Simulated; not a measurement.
# TiO₂: zone-centre modes as displacements

Rutile (TiO₂, space group P4₂/mnm, No. 136), with a = 4.549 Å and c = 2.917 Å. Drawn are three of the zone-centre modes. The arrows give direction and relative size of each atom's displacement. Modes computed with LDA by linear response on a 2 × 2 × 4 mesh of wavevectors, at the computed lattice constants.

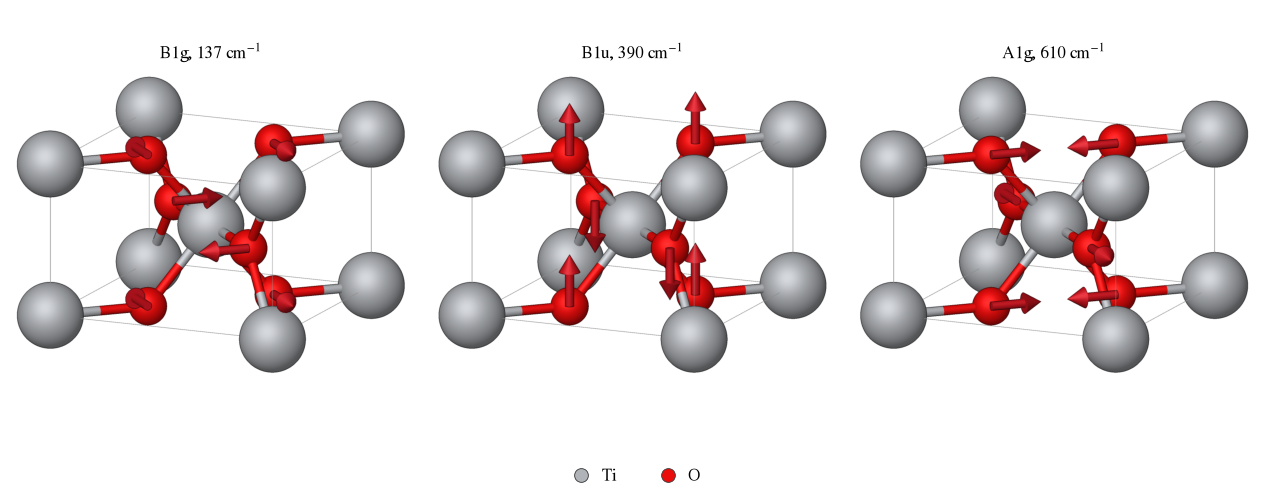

The B1g mode at 137 cm⁻¹: only O atoms move. It absorbs no infrared light. The B1u mode at 390 cm⁻¹: O has 99 % of the kinetic energy. It absorbs no infrared light. The A1g mode at 610 cm⁻¹: the Ti atoms stay at rest and the O atoms move. It absorbs no infrared light.

The lowest polar modes of TiO₂ at the zone centre depend strongly on volume, functional and k-points, so their values here are no measure of the real ones.

Cost of the run (DFPT phonons, LDA, TiO2, 6 atoms, k-mesh 6×6×12, cutoff 420 eV, q-mesh 2×2×4): 14 s of wall time on 1 × NVIDIA GB200 with 18 threads of Arm Neoverse V2, shared host.
